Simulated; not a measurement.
**Single-point calculation, with input and output: Sn2O3**

- system: Sn2O3 (Cmcm, 20 atoms in the cell)
- method: DFT PBEsol, scalar-relativistic, plane waves, PAW, no spin polarisation

The structure derives from a Materials Project entry. Figures and captions count atoms from 1; the log counts them from 0 in places.

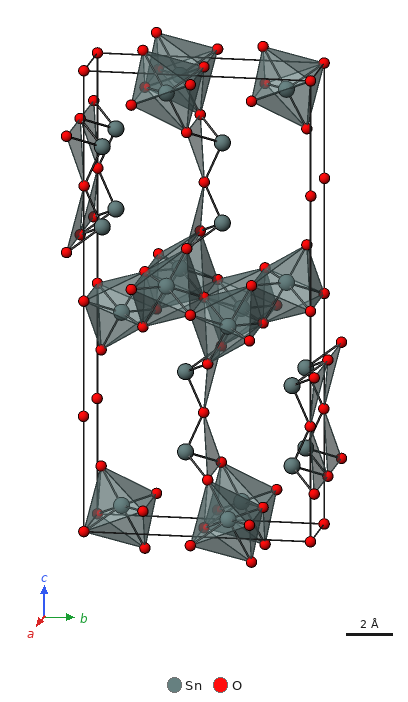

Fig. 1: The structure as given in the input (polyhedral view of the cell 2 times as large as that of the calculation, set on its symmetry axes, seen slightly off an axis; polyhedra are completed across the faces of the cell). An atom can appear more than once, as a periodic image.

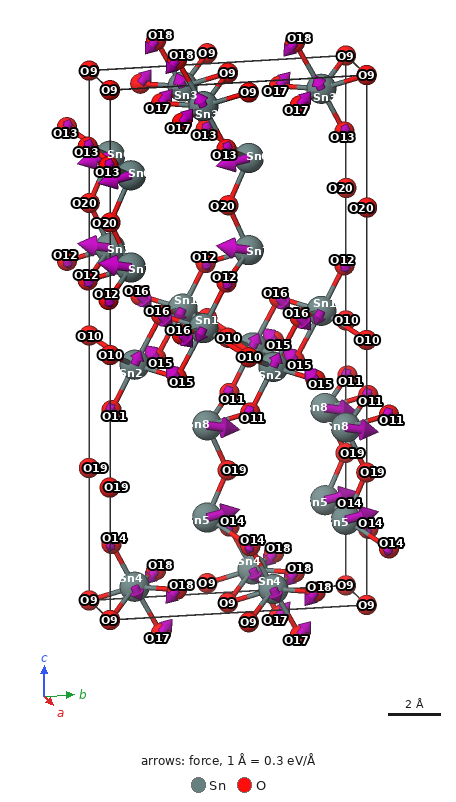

Fig. 2: Forces on the atoms as pink arrows (ball-and-stick view of the cell 2 times as large as that of the calculation, set on its symmetry axes, seen slightly off an axis; bonded neighbours outside the cell are drawn too; atoms are numbered from 1 in the order of the input). The largest act on Sn5, Sn6, Sn7, Sn8 (0.40 eV/Å); O15, O16, O17, O18 (0.21 eV/Å); Sn1, Sn2, Sn3, Sn4 (0.19 eV/Å). The geometry is not a stationary point of this energy.

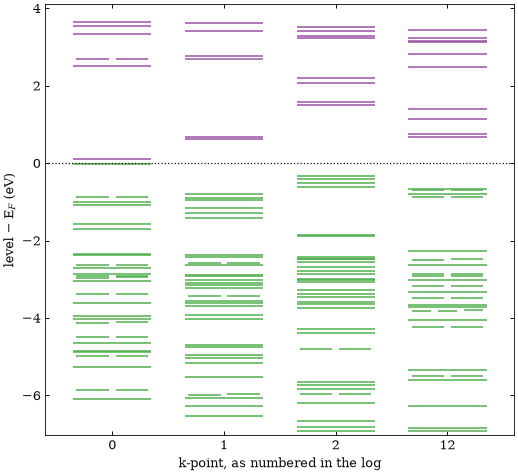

Fig. 3: Kohn–Sham levels near the Fermi level (dotted) at the few k-points that the log prints; levels within 0.02 eV of each other stand side by side. The system is metallic on the full mesh.

The input that produced these results follows, with the program's output.

### The input
```yaml
crystal:
  lattice:
    - [1.654408, -5.102096, 0.0]
    - [1.654408, 5.102096, 0.0]
    - [0.0, 0.0, 21.025146]
  atoms:
    - { symbol: Sn, position: [0.636306, 0.363694, 0.540469] }
    - { symbol: Sn, position: [0.363694, 0.636306, 0.459531] }
    - { symbol: Sn, position: [0.636306, 0.363694, 0.959531] }
    - { symbol: Sn, position: [0.363694, 0.636306, 0.040469] }
    - { symbol: Sn, position: [0.081203, 0.918797, 0.162999] }
    - { symbol: Sn, position: [0.918797, 0.081203, 0.837001] }
    - { symbol: Sn, position: [0.918797, 0.081203, 0.662999] }
    - { symbol: Sn, position: [0.081203, 0.918797, 0.337001] }
    - { symbol: O, position: [0.0, 0.0, 0.0] }
    - { symbol: O, position: [0.0, 0.0, 0.5] }
    - { symbol: O, position: [0.45363, 0.54637, 0.376088] }
    - { symbol: O, position: [0.54637, 0.45363, 0.623912] }
    - { symbol: O, position: [0.54637, 0.45363, 0.876088] }
    - { symbol: O, position: [0.45363, 0.54637, 0.123912] }
    - { symbol: O, position: [0.739415, 0.260585, 0.4501] }
    - { symbol: O, position: [0.260585, 0.739415, 0.5499] }
    - { symbol: O, position: [0.260585, 0.739415, 0.9501] }
    - { symbol: O, position: [0.739415, 0.260585, 0.0499] }
    - { symbol: O, position: [0.001414, 0.998586, 0.25] }
    - { symbol: O, position: [0.998586, 0.001414, 0.75] }
basis:
  ecutwfc: 420
kpoints:
  mp_grid: { grid: [6, 6, 1] }
hamiltonian:
  xc: pbesol
scf:
  occupations: { method: gaussian, width: 0.1 }
output:
  forces: true
  stress: true
  eigenvalues: true
```

Command:
```bash
dft run input.yaml --threads 4 --pin off --max-ram 9216MiB --backend cpu --events-out ev --progress --plain --runs-dir out
```

### What the program printed
```
Engine: dft, x86_64-unknown-linux-gnu
Pseudopotentials: kind: paw
Pseudopotential: Sn, paw, valence charge 14, recommended cutoff 420 eV (normal), Sn.paw
Pseudopotential: O, paw, valence charge 6, recommended cutoff 420 eV (normal), O.paw
Functional definition: PBEsol
  exchange = pbesol_x
  correlation = pbesol_c
Crystal: 20 atoms, lattice volume = 354.944 Å³
Basis set: ecut = 420 eV, 6891 PW (Γ), exchange–correlation on 72×72×288 points (8 copies of the dense FFT grid, shifted against one another)
Bands: 112, of which v1, the nominal top of the filled ones, is band 92 counted from 1 (91 counted from 0)
Symmetry: 8 space group operations
Space group: Cmcm (ITA 63), of the structure as read, at distance tolerance 7.1e-5 Å
k-points: 13 of 36
Non-local potential: Sn, projectors of the file, l = 0: 2, l = 1: 2, l = 2: 2, l = 3: 2
Non-local potential: O, projectors of the file, l = 0: 2, l = 1: 2, l = 2: 1
PAW form: soft (Blöchl's): semilocal exchange-correlation on the pseudo side does not see the compensation charge
PAW frozen core: Sn, regenerated for the run's functional, and the local potential with it (the file was generated under x = pbe(κ = 0.804, μ = 0.2195149727645171), c = pbe(β = 0.06672455060314922))
PAW frozen core: O, regenerated for the run's functional, and the local potential with it (the file was generated under x = pbe(κ = 0.804, μ = 0.2195149727645171), c = pbe(β = 0.06672455060314922))
PAW one-centre angular grid: Sn, 590 points (default); XC on 64 Gauss nodes
PAW one-centre angular grid: O, 110 points (default); XC on 64 Gauss nodes
Initial density: superposition of atomic densities (neutral atoms: chi_scale 0, normalization atom), corrected by the library's trained network
Initial wavefunctions: pseudopotential atomic-orbital guess
Functional: x = pbesol(κ = 0.804, μ = 0.12345679012345678), c = pbesol(β = 0.046)
SCF iter   1: F=—  HF=-54323.032163 eV  |F-HF|=—  |Δ(HF+E_count)|=         —  Δρ=1.35e-2  dr2=5.66e-1  ethr=1.77e-3  ⟨swp⟩=5.9  Hψ=5758  notcnv=0  defer=40
preconditioner: auto → LDOS  [insulator: Δε(μ)=0.182 eV  Ē_g=17.762 eV  σ=0.100 eV  W_gap=0.76  n_scr=82 (ndim 8)  ℏωp=26.7 eV  f_vac=0.144  D(μ)=0.72/eV (n_scr^D=4)  ε∞_Penn≈3.3  β→1.0]
SCF iter   2: F=—  HF=-54323.197948 eV  |F-HF|=—  |Δ(HF+E_count)|=   1.66e-1  Δρ=1.98e-2  dr2=1.13e0  ethr=3.08e-4  ⟨swp⟩=2.5  Hψ=2978  notcnv=0  defer=172
SCF iter   3: F=—  HF=-54322.912640 eV  |F-HF|=—  |Δ(HF+E_count)|=   2.85e-1  Δρ=5.16e-3  dr2=7.42e-2  ethr=3.08e-4  ⟨swp⟩=2.2  Hψ=2037  notcnv=0  defer=172
SCF iter   4: F=—  HF=-54322.893731 eV  |F-HF|=—  |Δ(HF+E_count)|=   1.89e-2  Δρ=1.07e-3  dr2=3.72e-3  ethr=4.03e-5  ⟨swp⟩=2.0  Hψ=2236  notcnv=0  defer=172
SCF iter   5: F=—  HF=-54322.893330 eV  |F-HF|=—  |Δ(HF+E_count)|=   4.00e-4  Δρ=3.36e-4  dr2=3.54e-4  ethr=2.02e-6  ⟨swp⟩=2.0  Hψ=1946  notcnv=0  defer=172
SCF iter   6: F=—  HF=-54322.893314 eV  |F-HF|=—  |Δ(HF+E_count)|=   1.61e-5  Δρ=6.54e-5  dr2=8.16e-6  ethr=1.93e-7  ⟨swp⟩=2.0  Hψ=1891  notcnv=0  defer=172
SCF iter   7: F=—  HF=-54322.893350 eV  |F-HF|=—  |Δ(HF+E_count)|=   3.55e-5  Δρ=2.18e-5  dr2=1.15e-6  ethr=4.43e-9  ⟨swp⟩=2.0  Hψ=2482  notcnv=0  defer=172
SCF iter   8: F=-54322.893351 eV  HF=-54322.893351 eV  |F-HF|=9.20e-8  |Δ(HF+E_count)|=   1.64e-6  Δρ=4.74e-6  dr2=4.88e-8  ethr=5.43e-11  ⟨swp⟩=12.2  Hψ=8449  notcnv=0
SCF 1 converged in 8 iterations: F = -54322.893351 eV  dr2 = 4.88e-8
  greatest PAW one-centre occupation: 0.995 electrons in one spin orbital (limit 2), on the Sn atom at site 1 (counted from 0), in its partial waves of l = 2
SCF converged after 8 iterations
Free energy (F): -54322.893351 eV
Harris-Foulkes:  -54322.893351 eV  (|F-HF|=9.20e-8)
Internal energy: -54322.881280 eV  (E = F + TS)
E sigma→0 (E₀):  -54322.887316 eV
Entropy (-TS):   -0.012071 eV (-0.604 meV/atom)
Fermi energy:    6.816861 eV
--- Per-component energies (eV) ---
  E_band       = -1211.464956
  E_kinetic    = 3577.751258
  E_local      = -17843.440037  (includes V_loc(G=0)·N_el)
  E_nonlocal   = 345.893279
  E_hartree    = 8948.511448
  E_xc         = -3891.075090
  E_vxc        = -1876.953094  (∫ρ·V_xc dr)
  E_paw        = -34378.157812  (= ΣΔE_a)
  E_vpaw       = -3311.765392  (= ΣTr[D̂ρ^β])
  E_aug_tail   = 0.028686  (compensation charges beyond the density's cutoff)
  E_ewald      = -11085.095185
  E_core_change = 2.702173  (= ΣΔE_core)
  E_smearing   = -0.012071  (= −TS)
  E_closure    = 0.000000  (closes the sum)
  Σ components = -54322.893351   (vs F -54322.893351, Δ=0.00e0)
--- Forces (eV/Å), atoms counted from 1 ---
  atom   1  Sn    -0.00000000    -0.07486981    -0.17049172
  atom   2  Sn    -0.00000000     0.07486981     0.17049172
  atom   3  Sn    -0.00000000    -0.07486981     0.17049172
  atom   4  Sn    -0.00000000     0.07486981    -0.17049172
  atom   5  Sn     0.00000000     0.39669885     0.07679774
  atom   6  Sn     0.00000000    -0.39669885    -0.07679774
  atom   7  Sn     0.00000000    -0.39669885     0.07679774
  atom   8  Sn     0.00000000     0.39669885    -0.07679774
  atom   9  O      0.00000000     0.00000000     0.00000000
  atom  10  O      0.00000000     0.00000000     0.00000000
  atom  11  O      0.00000000    -0.03488690     0.09544893
  atom  12  O      0.00000000     0.03488690    -0.09544893
  atom  13  O      0.00000000     0.03488690     0.09544893
  atom  14  O      0.00000000    -0.03488690    -0.09544893
  atom  15  O      0.00000000    -0.13420049     0.16178682
  atom  16  O      0.00000000     0.13420049    -0.16178682
  atom  17  O      0.00000000     0.13420049     0.16178682
  atom  18  O      0.00000000    -0.13420049    -0.16178682
  atom  19  O      0.00000000    -0.08926384     0.00000000
  atom  20  O      0.00000000     0.08926384     0.00000000
  max |Σ_I F_I| component: 5.55e-17 eV/Å
--- Stress (GPa, compression-positive) ---
       -4.458044       0.000000       0.000000
        0.000000      -3.666092       0.000000
        0.000000       0.000000      -3.846220
  P = ⅓ Tr σ = -3.9901 GPa (-39.901 kbar)
--- Band table (eV; the first three rows and the last of 13) ---
  k-point 0: bands = ["-15.8988", "-15.8988", "-15.6283", "-15.6282", "-15.5221", "-15.5221", "-15.3446", "-15.3446", "-15.3415", "-15.3414", "-15.3173", "-15.3173", "-15.2233", "-15.2233", "-15.2134", "-15.2134", "-15.1693", "-15.1693", "-15.0981", "-15.0981", "-13.9942", "-13.9939", "-13.7433", "-13.7429", "-13.6489", "-13.6486", "-13.5812", "-13.5812", "-13.5776", "-13.5776", "-13.5728", "-13.5698", "-13.4677", "-13.4626", "-13.4509", "-13.4509", "-13.4376", "-13.4376", "-13.4330", "-13.4306", "-13.3268", "-13.3222", "-11.9100", "-11.8601", "-11.7184", "-11.6936", "-10.9798", "-10.8491", "-10.6384", "-10.5149", "-9.4748", "-9.4610", "-2.2362", "-2.1510", "-0.9659", "-0.2847", "-0.2846", "0.7223", "0.9600", "0.9601", "1.5445", "1.8416", "1.8418", "1.9356", "1.9604", "2.1757", "2.3154", "2.3162", "2.6972", "2.7070", "2.7891", "2.8626", "3.2080", "3.4384", "3.4386", "3.7582", "3.8588", "3.8625", "3.9007", "3.9107", "3.9526", "4.1068", "4.1822", "4.1904", "4.4490", "4.4704", "5.1231", "5.2509", "5.7460", "5.8017", "5.9515", "5.9521", "6.7833", "6.9228", "9.3369", "9.5037", "9.5046", "10.1486", "10.3517", "10.4499", "10.9261", "11.0343", "11.0515", "11.7665", "12.5205", "13.0324", "13.1695", "13.6435", "13.7059", "13.7710", "14.1517", "14.2989"]
  k-point 1: bands = ["-15.8871", "-15.8870", "-15.6541", "-15.6540", "-15.5171", "-15.5171", "-15.3862", "-15.3862", "-15.3635", "-15.3635", "-15.3047", "-15.3047", "-15.2324", "-15.2324", "-15.2151", "-15.2151", "-15.1719", "-15.1719", "-15.1217", "-15.1217", "-13.9711", "-13.9696", "-13.7237", "-13.7210", "-13.6522", "-13.6500", "-13.6246", "-13.6232", "-13.6196", "-13.6191", "-13.5463", "-13.5458", "-13.4669", "-13.4665", "-13.4570", "-13.4558", "-13.4528", "-13.4522", "-13.4289", "-13.4280", "-13.1013", "-13.0993", "-11.7585", "-11.7228", "-11.4839", "-11.4631", "-10.8874", "-10.7857", "-10.5865", "-10.4863", "-9.4613", "-9.4495", "-2.0179", "-1.9504", "-0.9688", "-0.5482", "-0.2525", "0.2799", "0.5457", "0.7434", "0.8320", "0.8457", "1.2847", "1.6594", "1.7808", "1.8506", "2.0780", "2.1248", "2.7934", "2.8840", "3.1141", "3.2101", "3.2630", "3.3817", "3.3873", "3.5883", "3.6623", "3.7116", "3.7960", "3.8959", "3.9296", "4.1806", "4.2389", "4.2489", "4.3901", "4.4390", "5.3980", "5.5290", "5.6606", "5.8745", "5.9168", "6.0276", "7.4351", "7.4997", "9.5128", "9.5840", "10.2208", "10.4477", "10.9379", "10.9676", "11.2292", "11.2399", "11.4173", "11.9368", "11.9654", "12.4892", "12.5129", "12.8317", "13.0941", "13.3131", "13.5505", "13.7521"]
  k-point 2: bands = ["-15.8928", "-15.8928", "-15.8240", "-15.8240", "-15.5029", "-15.5029", "-15.4504", "-15.4504", "-15.3068", "-15.3068", "-15.2566", "-15.2566", "-15.2417", "-15.2417", "-15.2149", "-15.2148", "-15.1687", "-15.1687", "-15.1480", "-15.1480", "-13.9249", "-13.9234", "-13.7865", "-13.7800", "-13.7676", "-13.7626", "-13.5630", "-13.5628", "-13.5617", "-13.5615", "-13.5331", "-13.5328", "-13.4977", "-13.4973", "-13.4815", "-13.4811", "-13.4450", "-13.4447", "-13.4233", "-13.4230", "-12.5277", "-12.5274", "-11.5077", "-11.4996", "-11.0138", "-11.0012", "-10.6985", "-10.6623", "-10.5690", "-10.5290", "-9.4440", "-9.4414", "-2.0301", "-2.0098", "-1.3400", "-1.3042", "-0.2409", "-0.1119", "0.0086", "0.1548", "0.6130", "0.8526", "0.8555", "0.9904", "1.0929", "1.1631", "2.0064", "2.0220", "2.4212", "2.5403", "3.0820", "3.1642", "3.2334", "3.3556", "3.4447", "3.5454", "3.7480", "3.8053", "3.8308", "3.9503", "4.0320", "4.1213", "4.2729", "4.3274", "4.3521", "4.3930", "4.9359", "4.9660", "6.2001", "6.2987", "6.4065", "6.4739", "8.3146", "8.4055", "8.8963", "9.0167", "10.0512", "10.0873", "10.2296", "10.3246", "11.3553", "11.5537", "11.7623", "11.8741", "12.0050", "12.2100", "12.3969", "12.5496", "12.7611", "12.9637", "13.0514", "13.6123"]
  k-point 12: bands = ["-15.9511", "-15.9511", "-15.5577", "-15.5576", "-15.4725", "-15.4725", "-15.4279", "-15.4279", "-15.3646", "-15.3646", "-15.2890", "-15.2890", "-15.2356", "-15.2356", "-15.1868", "-15.1868", "-15.1734", "-15.1734", "-15.1011", "-15.1011", "-14.0006", "-13.9954", "-13.7479", "-13.7429", "-13.6495", "-13.6492", "-13.5811", "-13.5811", "-13.5779", "-13.5775", "-13.5774", "-13.5741", "-13.4676", "-13.4647", "-13.4508", "-13.4508", "-13.4375", "-13.4375", "-13.4319", "-13.4307", "-13.0423", "-13.0376", "-12.1739", "-12.1419", "-11.6091", "-11.5868", "-11.2392", "-11.0998", "-10.5862", "-10.4571", "-9.4883", "-9.4489", "-1.3651", "-1.2875", "-1.1118", "-0.9424", "-0.3153", "-0.0915", "-0.0258", "0.5467", "1.2019", "1.3150", "1.3155", "1.4833", "2.5891", "2.5922", "2.7735", "3.0053", "3.0072", "3.0105", "3.1071", "3.1598", "3.3290", "3.3292", "3.4967", "3.6430", "3.6499", "3.8035", "3.9075", "3.9103", "3.9486", "3.9507", "4.1864", "4.3248", "4.3280", "4.5477", "5.9472", "5.9492", "6.0088", "6.1189", "6.1218", "6.1587", "7.4982", "7.5711", "7.9519", "8.2209", "9.3050", "9.6242", "9.9466", "9.9727", "10.0573", "10.2446", "11.6168", "11.7152", "12.9115", "13.4426", "13.5997", "13.8417", "14.1122", "14.1911", "14.2689", "14.4685"]
```

### Key numbers

| quantity | value |
| --- | --- |
| outcome | converged |
| space group (tolerance 0.01 Å) | Cmcm (63) |
| electrons treated | 184 |
| free energy | −54322.8934 eV |
| Fermi energy | 6.817 eV |
| gap on the k-point mesh | 0.03 eV by band count, under the smearing |
| pressure | −3.99 GPa |
| largest force (length of the vector) | 0.404 eV/Å |
| hardware | 4 threads of Intel Xeon @ 2.50GHz (Skylake/Cascade Lake), 189 GiB of memory available, shared host |
| wall time | 18 s (CPU time 66 s) |
| peak memory | 1.3 GiB |
